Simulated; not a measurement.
## Pt_Mg (+1) in a 54-atom cell of MgO (Fm-3m)

Aim: the structure, spin and electronic states of Pt_Mg in MgO (Fm-3m) with charge +1. The model is a cell of 54 host atoms with 1 Mg taken out and 1 Pt put in.

Main program and level: unnamed code; plane-wave PAW DFT, r2SCAN; relaxation and single points of a defect supercell at fixed charge in a uniform background.

### Step 1. The structure

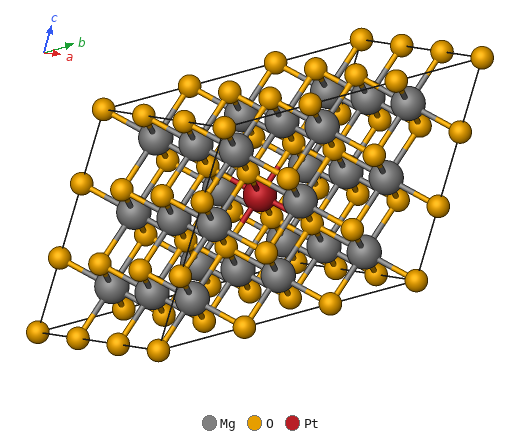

The starting structure, seen slightly off an axis (magnesium grey, oxygen orange, platinum red). Bonds to atoms that aren't drawn are left out. Some periodic images of atoms are drawn too.

The cell holds 54 atoms: 26 Mg, 27 O and 1 Pt. Its edges and angles: a = 8.925 Å, b = 8.925 Å, c = 8.925 Å, α = 60.0°, β = 60.0°, γ = 60.0°. It derives from MgO (space group Fm-3m). Nearest the centre at fractional (0.667, 0.667, 0.333): Pt51 at 0.00 Å, O28 at 2.10 Å, O44 at 2.10 Å, O32 at 2.10 Å, O34 at 2.10 Å, O46 at 2.10 Å, O50 at 2.10 Å, Mg9 at 2.98 Å. The cell carries charge +1.

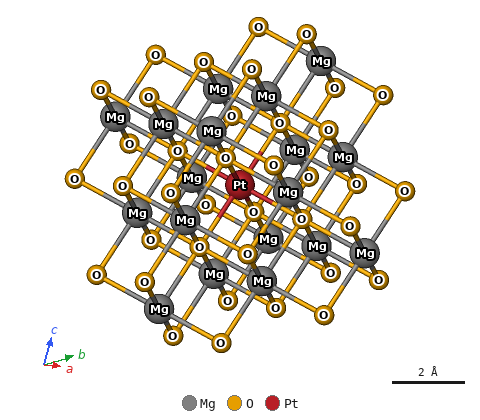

The atoms within 5 Å of the centre.

Screening for the image-charge correction: ε∞ = 3.24, ε0 = 10.37, from a response run on this crystal (DFPT, PBEsol) at that run's own cell.

The cell's shortest repeat is 8.9 Å.

The total moment is held at 1 μB.

### Step 2. Relaxation, r2SCAN

Random displacements of about 0.05 Å break the site symmetry at the start, so that the relaxation can reach a distorted minimum if there is one. Forces are taken at one point at (¼, ¼, ¼). The cell holds 1 electron fewer than the neutral one, with a uniform background that keeps it neutral on the whole. The electron count is odd, so at least one spin is unpaired; this run locks the moment at 1 μB.

The input, qp1_M1.relax/input.yaml:

```yaml
crystal:
  lattice:
    - [0.0, 6.31124291, 6.31124291]
    - [6.31124291, 0.0, 6.31124291]
    - [6.31124291, 6.31124291, 0.0]
  atoms:
    - { symbol: Mg, position: [0.0, 0.0, 0.0] }
    - { symbol: O, position: [0.16666667, 0.16666667, 0.16666667] }
    - { symbol: Mg, position: [0.0, 0.0, 0.33333333] }
    - { symbol: O, position: [0.16666667, 0.16666667, 0.5] }
    - { symbol: Mg, position: [0.0, 0.0, 0.66666667] }
    - { symbol: O, position: [0.16666667, 0.16666667, 0.83333333] }
    - { symbol: Mg, position: [0.0, 0.33333333, 0.0] }
    - { symbol: O, position: [0.16666667, 0.5, 0.16666667] }
    - { symbol: Mg, position: [0.0, 0.33333333, 0.33333333] }
    - { symbol: O, position: [0.16666667, 0.5, 0.5] }
    - { symbol: Mg, position: [0.0, 0.33333333, 0.66666667] }
    - { symbol: O, position: [0.16666667, 0.5, 0.83333333] }
    - { symbol: Mg, position: [0.0, 0.66666667, 0.0] }
    - { symbol: O, position: [0.16666667, 0.83333333, 0.16666667] }
    - { symbol: Mg, position: [0.0, 0.66666667, 0.33333333] }
    - { symbol: O, position: [0.16666667, 0.83333333, 0.5] }
    - { symbol: Mg, position: [0.0, 0.66666667, 0.66666667] }
    - { symbol: O, position: [0.16666667, 0.83333333, 0.83333333] }
    - { symbol: Mg, position: [0.33333333, 0.0, 0.0] }
    - { symbol: O, position: [0.5, 0.16666667, 0.16666667] }
    - { symbol: Mg, position: [0.33333333, 0.0, 0.33333333] }
    - { symbol: O, position: [0.5, 0.16666667, 0.5] }
    - { symbol: Mg, position: [0.33333333, 0.0, 0.66666667] }
    - { symbol: O, position: [0.5, 0.16666667, 0.83333333] }
    - { symbol: Mg, position: [0.33333333, 0.33333333, 0.0] }
    - { symbol: O, position: [0.5, 0.5, 0.16666667] }
    - { symbol: Mg, position: [0.33333333, 0.33333333, 0.33333333] }
    - { symbol: O, position: [0.5, 0.5, 0.5] }
    - { symbol: Mg, position: [0.33333333, 0.33333333, 0.66666667] }
    - { symbol: O, position: [0.5, 0.5, 0.83333333] }
    - { symbol: Mg, position: [0.33333333, 0.66666667, 0.0] }
    - { symbol: O, position: [0.5, 0.83333333, 0.16666667] }
    - { symbol: Mg, position: [0.33333333, 0.66666667, 0.33333333] }
    - { symbol: O, position: [0.5, 0.83333333, 0.5] }
    - { symbol: Mg, position: [0.33333333, 0.66666667, 0.66666667] }
    - { symbol: O, position: [0.5, 0.83333333, 0.83333333] }
    - { symbol: Mg, position: [0.66666667, 0.0, 0.0] }
    - { symbol: O, position: [0.83333333, 0.16666667, 0.16666667] }
    - { symbol: Mg, position: [0.66666667, 0.0, 0.33333333] }
    - { symbol: O, position: [0.83333333, 0.16666667, 0.5] }
    - { symbol: Mg, position: [0.66666667, 0.0, 0.66666667] }
    - { symbol: O, position: [0.83333333, 0.16666667, 0.83333333] }
    - { symbol: Mg, position: [0.66666667, 0.33333333, 0.0] }
    - { symbol: O, position: [0.83333333, 0.5, 0.16666667] }
    - { symbol: Mg, position: [0.66666667, 0.33333333, 0.33333333] }
    - { symbol: O, position: [0.83333333, 0.5, 0.5] }
    - { symbol: Mg, position: [0.66666667, 0.33333333, 0.66666667] }
    - { symbol: O, position: [0.83333333, 0.5, 0.83333333] }
    - { symbol: Mg, position: [0.66666667, 0.66666667, 0.0] }
    - { symbol: O, position: [0.83333333, 0.83333333, 0.16666667] }
    - { symbol: Pt, position: [0.66666667, 0.66666667, 0.33333333] }
    - { symbol: O, position: [0.83333333, 0.83333333, 0.5] }
    - { symbol: Mg, position: [0.66666667, 0.66666667, 0.66666667] }
    - { symbol: O, position: [0.83333333, 0.83333333, 0.83333333] }
  host:
    repeats: [3, 3, 3]
    atoms:
      - { symbol: Mg, position: [0.0, 0.0, 0.0] }
      - { symbol: O, position: [0.5, 0.5, 0.5] }
total_charge: 1
basis:
  ecutwfc: 500
  xc_grid: 2
hamiltonian:
  xc: r2scan
  pseudopotentials: { kind: paw, paw: { folder: soft_1 } }
kpoints:
  mp_grid: { grid: [1, 1, 1], shift: [0.25, 0.25, 0.25] }
magnetization:
  spin_polarized: true
  initial_magnetization: 1
  spin_locking: { lock_magnetization: hard }
scf:
  occupations: { method: fixed }
  max_iter: 100
output:
  forces: true
  charged_corrections:
    epsilon: 3.24
    static_epsilon: 10.37
    defect_position: [0.666667, 0.666667, 0.333333]
relax:
  f_tol: 0.02
  max_steps: 80
  random_displacement: { amplitude: 0.05, seed: 7002 }
checkpoint:
  write: "../qp1_M1.relax.run"
  compress: false
  write_wavefunctions: true
  write_every: 100000
```

Run with:

```
$ dft run input.yaml --threads 4 --pin off --max-ram 7536MiB --backend cpu --events-out ev --progress --plain --runs-dir out
```

Numbers of over 12 decimals in the logs are rounded to 6 here.

What it wrote:

```text
[... repeated set-up lines and file paths are left out, and long positions are rounded to six places ...]
Warning: This run holds its total moment fixed (magnetization.spin_locking.lock_magnetization: hard) and mixes its density by anderson or broyden (scf.mixing.algorithm, typed or taken by auto). [...]
Engine: dft, aarch64-unknown-linux-gnu
Pseudopotentials: kind: paw
Pseudopotential: Mg, paw, valence charge 10, recommended cutoff 500 eV (meta_gga), soft_1/Mg.paw
Pseudopotential: O, paw, valence charge 6, recommended cutoff 500 eV (meta_gga), soft_1/O.paw
Pseudopotential: Pt, paw, valence charge 18, recommended cutoff 500 eV (meta_gga), soft_1/Pt.paw
Functional definition: r2SCAN
  parameter k0 = 0.174
  parameter k1 = 0.065
  parameter a1 = 4.9479
  exchange = r2scan_x(k0 = k0, k1 = k1, a1 = a1)
  correlation = r2scan_c
Crystal: 54 atoms, lattice volume = 502.776 Å³
Basis set: ecut = 500 eV, 12675 PW (Γ), exchange–correlation on 144×144×144 points (8 copies of the dense FFT grid, shifted against one another)
Bands: 274, of which v1, the nominal top of the filled ones, is band 220 counted from 1 (219 counted from 0)
Symmetry: 1 space group operations
k-points: 1
Non-local potential: Mg, projectors of the file, l = 0: 3, l = 1: 2, l = 2: 1
Non-local potential: O, projectors of the file, l = 0: 2, l = 1: 2, l = 2: 1
Non-local potential: Pt, projectors of the file, l = 0: 3, l = 1: 2, l = 2: 2, l = 3: 1
PAW form: soft (Blöchl's): semilocal exchange-correlation on the pseudo side does not see the compensation charge
PAW frozen core: Mg, regenerated for the run's functional (the file was generated under x = pbe(κ = 0.804, μ = 0.219515), c = pbe(β = 0.066725))
PAW frozen core: O, regenerated for the run's functional (the file was generated under x = pbe(κ = 0.804, μ = 0.219515), c = pbe(β = 0.066725))
PAW frozen core: Pt, regenerated for the run's functional (the file was generated under x = pbe(κ = 0.804, μ = 0.219515), c = pbe(β = 0.066725))
PAW one-centre angular grid: Mg, 302 points (default); XC on 224 Gauss nodes
PAW one-centre angular grid: O, 302 points (default); XC on 160 Gauss nodes
PAW one-centre angular grid: Pt, 590 points (default); XC on 160 Gauss nodes
Initial density: superposition of atomic densities (chi_scale 0.1, normalization cell, long waves kept (reshape's long-wave potential 0.25 eV rms))
Starting moments: Σ|m| = 1 μB on 54 of 54 sites
Initial wavefunctions: pseudopotential atomic-orbital guess
Functional: x = r2scan, c = r2scan; τ floored in thin density (d = 2e-4 eV/Å³)
SCF iter   1: F=—  HF=-78064.215198 eV  |F-HF|=—  |Δ(HF+E_count)|=         —  Δρ=5.13e-2 (↑4.81e-2 ↓5.13e-2)  dr2=5.95e1  dr2_τ=9.03e-1  dr2_m=2.03e-2  M=1.000 μB ∫|m|=1.001 μB  β_m=1.20  ethr=3.10e-3  ⟨swp⟩=5.0  Hψ=1574  notcnv=0  defer=104
preconditioner: auto → Resta (q_TF=auto, 2.667 Å⁻¹)  ε∞=3.2  [insulator: Δε(μ)=1.002 eV  Ē_g=16.651 eV  n_scr=168 (ndim 8)  ℏωp=24.7 eV  f_vac=0.000  ε∞_Penn≈3.2]
spin=Collinear: Resta preconditioning applied to the charge; magnetization (m = ρ↑ − ρ↓) channel mixes plain (no charge-response kernel on spin).
SCF iter   2: F=—  HF=-78063.310800 eV  |F-HF|=—  |Δ(HF+E_count)|=   9.04e-1  Δρ=3.31e-2 (↑3.31e-2 ↓3.19e-2)  dr2=1.25e1  dr2_τ=4.29e-1  dr2_m=4.13e-1  M=1.000 μB ∫|m|=1.106 μB  β_m=1.20  ethr=3.10e-3  ⟨swp⟩=3.0  Hψ=980  notcnv=0  defer=105  κ⁻¹=1.0e0(r=1)
SCF iter   3: F=—  HF=-78065.152188 eV  |F-HF|=—  |Δ(HF+E_count)|=    1.84e0  Δρ=2.06e-2 (↑2.02e-2 ↓2.06e-2)  dr2=5.48e0  dr2_τ=6.26e-2  dr2_m=4.18e-2  M=1.000 μB ∫|m|=1.191 μB  β_m=1.20  ethr=2.85e-3  ⟨swp⟩=2.0  Hψ=1004  notcnv=0  defer=105  κ⁻¹=8.0e-2(r=2)
SCF iter   4: F=—  HF=-78067.158792 eV  |F-HF|=—  |Δ(HF+E_count)|=    2.01e0  Δρ=8.46e-3 (↑8.34e-3 ↓8.46e-3)  dr2=9.35e-1  dr2_τ=1.92e-2  dr2_m=8.54e-3  M=1.000 μB ∫|m|=1.154 μB  β_m=1.20  ethr=1.25e-3  ⟨swp⟩=3.0  Hψ=973  notcnv=0  defer=105  κ⁻¹=2.0e-2(r=3)
SCF iter   5: F=—  HF=-78067.816165 eV  |F-HF|=—  |Δ(HF+E_count)|=   6.57e-1  Δρ=4.87e-3 (↑4.87e-3 ↓3.51e-3)  dr2=1.84e-1  dr2_τ=3.49e-3  dr2_m=8.14e-3  M=1.000 μB ∫|m|=1.149 μB  β_m=1.20  ethr=2.13e-4  ⟨swp⟩=2.0  Hψ=961  notcnv=0  defer=105  κ⁻¹=1.9e-3(r=4)
SCF iter   6: F=—  HF=-78067.838888 eV  |F-HF|=—  |Δ(HF+E_count)|=   2.27e-2  Δρ=3.68e-3 (↑3.68e-3 ↓2.60e-3)  dr2=1.02e-1  dr2_τ=1.48e-3  dr2_m=2.68e-3  M=1.000 μB ∫|m|=1.154 μB  β_m=1.20  ethr=4.20e-5  ⟨swp⟩=2.5  Hψ=961  notcnv=0  defer=105  κ⁻¹=5.2e-4(r=5)
SCF iter   7: F=—  HF=-78067.832072 eV  |F-HF|=—  |Δ(HF+E_count)|=   6.82e-3  Δρ=2.00e-3 (↑1.19e-3 ↓2.00e-3)  dr2=1.79e-2  dr2_τ=1.04e-3  dr2_m=5.08e-3  M=1.000 μB ∫|m|=1.160 μB  β_m=1.20  ethr=2.33e-5  ⟨swp⟩=3.0  Hψ=894  notcnv=0  defer=105  κ⁻¹=3.3e-4(r=6)
SCF iter   8: F=—  HF=-78067.860454 eV  |F-HF|=—  |Δ(HF+E_count)|=   2.84e-2  Δρ=3.73e-3 (↑3.73e-3 ↓8.48e-4)  dr2=3.90e-2  dr2_τ=2.72e-3  dr2_m=1.88e-2  M=1.000 μB ∫|m|=1.147 μB  β_m=1.20  ethr=4.07e-6  ⟨swp⟩=3.0  Hψ=892  notcnv=0  defer=105  κ⁻¹=1.1e-4(r=7)
SCF iter   9: F=—  HF=-78067.866958 eV  |F-HF|=—  |Δ(HF+E_count)|=   6.50e-3  Δρ=2.87e-3 (↑2.87e-3 ↓6.95e-4)  dr2=2.64e-2  dr2_τ=1.47e-3  dr2_m=9.94e-3  M=1.000 μB ∫|m|=1.141 μB  β_m=1.20  ethr=4.07e-6  ⟨swp⟩=2.5  Hψ=891  notcnv=0  defer=105  κ⁻¹=2.2e-5(r=8)
SCF iter  10: F=—  HF=-78067.871121 eV  |F-HF|=—  |Δ(HF+E_count)|=   4.16e-3  Δρ=8.67e-4 (↑8.67e-4 ↓4.67e-4)  dr2=4.11e-3  dr2_τ=1.51e-4  dr2_m=6.62e-4  M=1.000 μB ∫|m|=1.135 μB  β_m=1.20  ethr=4.07e-6  ⟨swp⟩=3.0  Hψ=965  notcnv=0  defer=105  κ⁻¹=7.8e-5(r=8)
SCF iter  11: F=—  HF=-78067.873484 eV  |F-HF|=—  |Δ(HF+E_count)|=   2.36e-3  Δρ=3.33e-4 (↑3.33e-4 ↓2.31e-4)  dr2=6.14e-4  dr2_τ=2.23e-5  dr2_m=6.17e-5  M=1.000 μB ∫|m|=1.133 μB  β_m=1.20  ethr=9.36e-7  ⟨swp⟩=2.5  Hψ=961  notcnv=0  defer=105  κ⁻¹=8.0e-5(r=8)
SCF iter  12: F=—  HF=-78067.874177 eV  |F-HF|=—  |Δ(HF+E_count)|=   6.93e-4  Δρ=1.12e-4 (↑1.12e-4 ↓1.11e-4)  dr2=9.32e-5  dr2_τ=3.52e-6  dr2_m=1.46e-6  M=1.000 μB ∫|m|=1.133 μB  β_m=1.20  ethr=1.40e-7  ⟨swp⟩=2.0  Hψ=889  notcnv=0  defer=105  κ⁻¹=9.8e-5(r=8)
SCF iter  13: F=—  HF=-78067.874310 eV  |F-HF|=—  |Δ(HF+E_count)|=   1.33e-4  Δρ=5.11e-5 (↑5.11e-5 ↓5.04e-5)  dr2=2.10e-5  dr2_τ=7.32e-7  dr2_m=2.96e-7  M=1.000 μB ∫|m|=1.133 μB  β_m=1.20  ethr=2.12e-8  ⟨swp⟩=2.0  Hψ=886  notcnv=0  defer=105  κ⁻¹=7.0e-5(r=8)
SCF iter  14: F=-78067.874340 eV  HF=-78067.874336 eV  |F-HF|=3.10e-6  |Δ(HF+E_count)|=   2.64e-5  Δρ=1.84e-5 (↑1.84e-5 ↓1.81e-5)  dr2=2.97e-6  dr2_τ=1.07e-7  dr2_m=6.18e-8  M=1.000 μB ∫|m|=1.133 μB  ethr=2.28e-9  ⟨swp⟩=3.0  Hψ=1434  notcnv=0
SCF 1 converged in 14 iterations: F = -78067.874340 eV  dr2 = 2.97e-6
[...]
SCF iter   2: F=—  HF=-78069.007841 eV  |F-HF|=—  |Δ(HF+E_count)|=   1.31e-5  Δρ=1.20e-4 (↑1.20e-4 ↓1.06e-4)  dr2=1.40e-4  dr2_τ=2.67e-6  dr2_m=1.36e-6  M=1.000 μB ∫|m|=1.123 μB  β_m=1.20  ethr=5.25e-8  ⟨swp⟩=2.0  Hψ=1027  notcnv=0  defer=105  κ⁻¹=1.0e0(r=1)
SCF iter   3: F=—  HF=-78069.007852 eV  |F-HF|=—  |Δ(HF+E_count)|=   1.03e-5  Δρ=6.69e-5 (↑6.09e-5 ↓6.69e-5)  dr2=4.79e-5  dr2_τ=8.58e-7  dr2_m=1.84e-7  M=1.000 μB ∫|m|=1.123 μB  β_m=1.20  ethr=3.19e-8  ⟨swp⟩=2.0  Hψ=749  notcnv=0  defer=101  κ⁻¹=4.5e-2(r=2)
SCF iter   4: F=—  HF=-78069.008491 eV  |F-HF|=—  |Δ(HF+E_count)|=   6.39e-4  Δρ=2.08e-5 (↑2.08e-5 ↓1.59e-5)  dr2=2.43e-6  dr2_τ=1.44e-7  dr2_m=5.97e-7  M=1.000 μB ∫|m|=1.123 μB  β_m=1.20  ethr=1.09e-8  ⟨swp⟩=2.0  Hψ=863  notcnv=0  defer=101  κ⁻¹=3.5e-3(r=3)
SCF iter   5: F=—  HF=-78069.008492 eV  |F-HF|=—  |Δ(HF+E_count)|=   1.51e-6  Δρ=1.24e-5 (↑1.24e-5 ↓1.07e-5)  dr2=1.24e-6  dr2_τ=2.23e-8  dr2_m=1.17e-8  M=1.000 μB ∫|m|=1.123 μB  β_m=1.20  ethr=5.53e-10  ⟨swp⟩=2.0  Hψ=886  notcnv=0  defer=101  κ⁻¹=6.1e-4(r=4)
SCF iter   6: F=—  HF=-78069.008492 eV  |F-HF|=—  |Δ(HF+E_count)|=   2.39e-7  Δρ=5.93e-6 (↑4.87e-6 ↓5.93e-6)  dr2=2.62e-7  dr2_τ=5.44e-9  dr2_m=6.23e-9  M=1.000 μB ∫|m|=1.123 μB  β_m=1.20  ethr=2.82e-10  ⟨swp⟩=2.0  Hψ=885  notcnv=0  defer=101  κ⁻¹=1.8e-4(r=5)
SCF iter   7: F=—  HF=-78069.008493 eV  |F-HF|=—  |Δ(HF+E_count)|=   1.47e-7  Δρ=2.78e-6 (↑2.78e-6 ↓2.57e-6)  dr2=6.35e-8  dr2_τ=1.62e-9  dr2_m=1.41e-9  M=1.000 μB ∫|m|=1.123 μB  β_m=1.20  ethr=2.28e-11  ⟨swp⟩=3.0  Hψ=1434  notcnv=0  κ⁻¹=6.1e-5(r=6)
SCF iter   8: F=-78069.008493 eV  HF=-78069.008493 eV  |F-HF|=5.86e-9  |Δ(HF+E_count)|=   3.66e-8  Δρ=1.03e-6 (↑1.02e-6 ↓1.03e-6)  dr2=7.84e-9  dr2_τ=2.37e-10  dr2_m=8.65e-11  M=1.000 μB ∫|m|=1.123 μB  ethr=1.45e-11  ⟨swp⟩=3.0  Hψ=1434  notcnv=0
SCF 7 converged in 8 iterations: F = -78069.008493 eV  dr2 = 7.84e-9
relax step   7: F+E_penalty+E_count = -78069.00849267 eV  Δ(F+E_penalty+E_count) = -3.459e-4 eV  max|allowed force component| = 1.069e-2 eV/Å  Δτ_max = 0.0033 Å  (8 SCF iters, accepted)
NSCF: frozen V_eff on 1 k-points
the band table was solved once a step of the walk had ended and its energy, with any forces and stress, was formed, with the checks that follow a solve (2218 applications of the Hamiltonian). They found nothing against the state; [...]
iter 1 solved again at ethr=1.80e-12 eV; its pass at ethr=3.10e-3 eV (dr2=7.88e-9 eV) is discarded
SCF iter   1: F=—  HF=-78069.008493 eV  |F-HF|=—  |Δ(HF+E_count)|=         —  Δρ=1.03e-6 (↑1.02e-6 ↓1.03e-6)  dr2=7.84e-9  dr2_τ=2.37e-10  dr2_m=8.66e-11  M=1.000 μB ∫|m|=1.123 μB  β_m=1.20  ethr=1.80e-12  ⟨swp⟩=2.0  Hψ=1801  notcnv=0
SCF iter   2: F=-78069.008493 eV  HF=-78069.008493 eV  |F-HF|=3.67e-9  |Δ(HF+E_count)|=   2.90e-9  Δρ=7.29e-7 (↑7.16e-7 ↓7.29e-7)  dr2=4.10e-9  dr2_τ=1.25e-10  dr2_m=7.39e-12  M=1.000 μB ∫|m|=1.123 μB  ethr=1.79e-12  ⟨swp⟩=2.0  Hψ=995  notcnv=0
SCF 8 converged in 2 iterations: F = -78069.008493 eV  dr2 = 4.10e-9
NSCF: frozen V_eff on 1 k-points
the band table was solved once a step of the walk had ended and its energy, with any forces and stress, was formed, with the checks that follow a solve (1580 applications of the Hamiltonian). They found nothing against the state; [...]
SCF converged after 2 iterations
Stability not checked: this state was not tested for a lower state beside it, because the mixer in use, unlike msr1, does not test its closes by its own steps (another_mixer; see scf.mixing.algorithm and scf.lower_state_search)
Magnetization: 1.0000 μB (220.0000 up, 219.0000 down)
Absolute magnetization: 1.1213 μB (∫|ρ↑−ρ↓|, with the PAW one-centre terms)
Spin contamination: 0.0033 ħ² per cell (⟨S²⟩ above its minimum at these occupations)
Per-site moments (μB) at R_I (Å): [(0.000339771, 0.855490), (0.00368706, 0.855825), (-2.572105837384029e-5, 0.866733), [... 51 left out ...]
Free energy (F): -78069.008493 eV
Harris-Foulkes:  -78069.008493 eV  (|F-HF|=3.67e-9)
Internal energy: -78069.008493 eV  (E = F + TS)
E sigma→0 (E₀):  -78069.008493 eV
Fermi energy:    10.257783 (↑ 10.257783, ↓ 8.549262) eV
--- Per-component energies (eV) ---
  E_band       = -8324.852095
  E_kinetic    = 7116.611385
  E_local      = -46034.501593  (includes V_loc(G=0)·N_el)
  E_nonlocal   = 6670.853463
  E_hartree    = 15401.732398
  E_xc         = -2848.680269
  E_vxc        = -4085.098305  (∫ρ·V_xc dr)
  E_paw        = -21873.964278  (= ΣΔE_a)
  E_vpaw       = -3057.173112  (= ΣTr[D̂ρ^β])
  E_aug_tail   = 0.008459  (compensation charges beyond the density's cutoff)
  E_vtau       = 260.982695  (kinetic-family band-sum trace: ∫τ·v_τ [+ j·A + Jᵃ·Aᵃ] dr)
  E_ewald      = -36499.292621
  E_core_change = -1.775437  (= ΣΔE_core)
  E_smearing   = -0.000000  (= −TS)
  E_closure    = -0.000000  (closes the sum)
  E_deformation_potential = 18.723499  (in the stress; not in F)
  Σ components = -78069.008493   (vs F -78069.008493, Δ=0.00e0)
--- Forces (eV/Å), atoms counted from 1 ---
  atom   1  Mg    -0.00057438    -0.00045012    -0.00021714
  atom   2  O      0.00040872    -0.00211487     0.00027429
  [... 25 atoms left out ...]
  atom  28  O     -0.00660373     0.00044272    -0.00201994
  [... 3 atoms left out ...]
  atom  32  O     -0.00122481    -0.00369672     0.00027067
  [... 1 atom left out ...]
  atom  34  O     -0.00240994    -0.00174404     0.00799147
  atom  35  Mg     0.00131327    -0.00076487    -0.00036602
  [... 8 atoms left out ...]
  atom  44  O      0.00010975    -0.00137513    -0.00740575
  [... 1 atom left out ...]
  atom  46  O     -0.00084244     0.00293321     0.00044575
  atom  47  Mg    -0.00089904     0.00034871     0.00084704
  [... 2 atoms left out ...]
  atom  50  O      0.00985433    -0.00330751     0.00505252
  atom  51  Pt    -0.00365661     0.01040347    -0.00358238
  [... 1 atom left out ...]
  atom  53  Mg    -0.00140699    -0.00136287    -0.00012653
  [... 1 atom left out ...]
  max |Σ_I F_I| component: 1.70e-2 eV/Å
--- Charged-cell corrections in eV (Makov–Payne, q = +1.000 e, ε = 10.370) ---
  F (periodic)     = -78069.008493  (uncorrected; the corrections below are reported, never added to it)
  E_corr1          = +0.252188  (monopole, q²α_M/2εL)
  F Makov-Payne    = -78068.756305  (F + E_corr1; no measured alignment; for a localised charge, not one spread in a band: unchecked)
  no potential alignment in this run, which stands beside a crystal: run the host's input off dft write-host-input, and read the two finished runs by dft place-levels (neither reads a slab, a wire or a sheet, whose cell leaves a vacuum)
--- Band table (eV) ---
  k-point 0 ↑: bands = ["-91.4288", "-66.8085", "-66.8066", "-66.7837", [... 266 left out ...] "21.7272", "21.7725", "21.8797", "21.8856"]
  k-point 0 ↓: bands = ["-90.9447", "-66.8085", "-66.8066", "-66.7837", [... 266 left out ...] "21.7453", "21.7874", "21.8868", "21.8954"]
--- Relaxed structure (7 steps of the walk, 7 accepted, 0 SCFs on fresh bases) ---
  F+E_penalty+E_count = -78069.00849267 eV   max|allowed force component| = 1.069e-2 eV/Å
  atoms:
    - { symbol: Mg, position: [0.001356, 0.001189, -0.001803] }
    - { symbol: O, position: [0.163100, 0.170471, 0.165163] }
    [... 25 atoms left out ...]
    - { symbol: O, position: [0.502582, 0.502792, 0.497215] }
    [... 3 atoms left out ...]
    - { symbol: O, position: [0.486853, 0.846681, 0.152614] }
    [... 1 atom left out ...]
    - { symbol: O, position: [0.502287, 0.830626, 0.497009] }
    - { symbol: Mg, position: [0.330191, 0.666681, 0.669364] }
    [... 8 atoms left out ...]
    - { symbol: O, position: [0.831478, 0.502791, 0.168353] }
    [... 1 atom left out ...]
    - { symbol: O, position: [0.846906, 0.486725, 0.512691] }
    - { symbol: Mg, position: [0.670601, 0.330086, 0.669361] }
    [... 2 atoms left out ...]
    - { symbol: O, position: [0.831242, 0.830538, 0.168086] }
    - { symbol: Pt, position: [0.666838, 0.666760, 0.332629] }
    [... 1 atom left out ...]
    - { symbol: Mg, position: [0.670590, 0.662915, 0.669364] }
    [... 1 atom left out ...]
```

Wall time 3.3 min (4 threads of Arm Neoverse V1, shared host); peak memory 2.5 GiB.

(Part 1 of 2 ends here.)

[Logs are printed without paths, hosts, clocks, repeated set-up lines and the standing remarks that a program may print on its own settings, such as how far it seeks lower states.]

[Hosts, paths, dates, database ids (printed as entryN), source tags and the programs' standing remarks are cut or masked in the printed files.]

[A defect's name tells the site on which it was built; relaxed atoms can leave that site.]

[For some hosts the program warned that the k-mesh of the response run may be too coarse for force constants and the static dielectric constant; such warnings are not shown here.]
